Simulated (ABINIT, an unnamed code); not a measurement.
# Tc: heat capacity C_V against temperature, fitted and tested on a withheld row

System: Tc, 2 Tc in the cell, space group P6_3/mmc. Cell as run: a = 2.712, b = 2.712, c = 4.329 Å, angles 90.0, 90.0, 120.0°, 2 atoms.

Method: DFT LDA, scalar-relativistic, plane waves, PseudoDojo norm-conserving pseudopotentials (ABINIT 10.8.3). Settings shared by all rows: cutoff 38 Ha, 12×12×6 k-mesh, nonlocal form Legendre, Gaussian occupations, smearing width 0.01 Ha, 3×3×2 q-mesh, DOS mesh 19×19×10. The base run prints -0.66 GPa, mostly the error of a finite basis; the relaxation, with a smoothed and higher cutoff, had brought the cell to rest. ABINIT PseudoDojo and the unnamed code, PseudoDojo differ by 0.9 cm⁻¹ in the root mean square and by 1.2 cm⁻¹ at most, 0.5 % of the highest mode compared (acoustic modes at Γ left out; ABINIT's values are those before the sum rule). These are harmonic frequencies at zero temperature: anharmonic shifts and linewidths and thermal expansion are left out. Electron-phonon sums were run after this but are left out, since no second program bore their λ out within 30 %; a λ that a log prints is not taken as a result. The cutoff lies under the value recommended for these files.

Harmonic thermodynamic functions per atom, summed over the density of states scaled to three modes an atom; melting is ignored.

Results; the value marked ? is withheld:

```
temperature (K)  heat capacity C_V (J/mol-atom/K)
              0                              0.00
             50                              5.52
            100                             15.52
            200                             21.93
            300                                 ?
            400                             24.14
            500                             24.42
            600                             24.58
            700                             24.68
            800                             24.74
            900                             24.78
           1000                             24.81
```

Choose a law, fit it, and give the withheld heat capacity C_V (temperature = 300 K).

**Law.** At high temperature the harmonic heat capacity approaches 3R as C_V = 3R (1 − Θ²/20T² + b/T⁴), a parabola in 1/T², with Θ the second-moment Debye temperature. Only rows above 0.85 × 3R are used. In symbols, C_V = c0 + c1 w + c2 w², w = 10⁴/T², with heat capacity C_V in J/mol-atom/K.

**Fit.** Least squares on 8 rows gives c0 = 24.9425, c1 = -13.1407 and c2 = 4.3626.

```
temperature (K)         w  computed     fit  computed − fit
            200      0.25     21.93  21.930           0.000
            400    0.0625     24.14  24.138           0.002
            500      0.04     24.42  24.424          -0.004
            600  0.027778     24.58  24.581          -0.001
            700  0.020408     24.68  24.676           0.004
            800  0.015625     24.74  24.738           0.002
            900  0.012346     24.78  24.781          -0.001
           1000      0.01     24.81  24.812          -0.002
```

The intercept, 24.94, stands against 3R = 24.94 J/(mol K). From the linear term, Θ = √(−20 × 10⁴ c1 / c0) = 325 K.

**Prediction.** At temperature = 300 K, w = 0.11111, so the law predicts 23.536 J/mol-atom/K. The computed value is 23.54 J/mol-atom/K, within one unit of its last digit of the prediction. The row lies between fitted rows, so this is an interpolation. The miss is of the size of the rounding of the printed values.

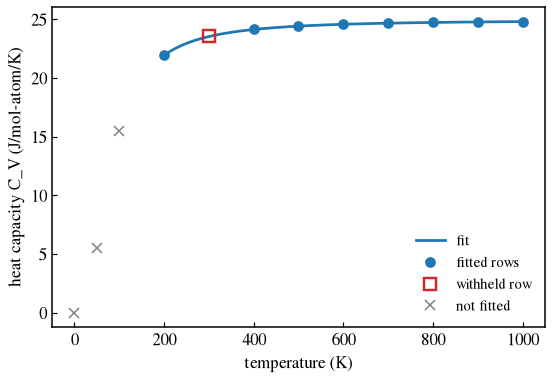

The rows, the fitted law and the withheld row.

Wall times in the study that this comes from, which may hold more runs than are used here (ABINIT, LDA, Tc, 2 atoms, k-mesh 12×12×6, cutoff 38 Ha), on shared hosts:

| run | q-mesh | hardware | wall time |
| --- | --- | --- | --- |
| single point | – | 16 MPI ranks of Arm Neoverse N1 | 15 s |
| phonons by linear response | 3×3×2 | 16 MPI ranks of Arm Neoverse N1 | 27 min |
| phonon density of states | 3×3×2 | 1 thread of Arm Neoverse N1 | 0.79 s |

Each time is that of one step. Some steps read the files of earlier runs, which need not all be listed here.

[Host names and launcher messages were left out of these logs when they were recorded.]

[Logs are printed without paths, hosts, clocks, repeated set-up lines and the standing remarks that a program may print on its own settings, such as how far it seeks lower states.]

[Hosts, paths, dates, database ids (printed as entryN), source tags and the programs' standing remarks are cut or masked in the printed files.]
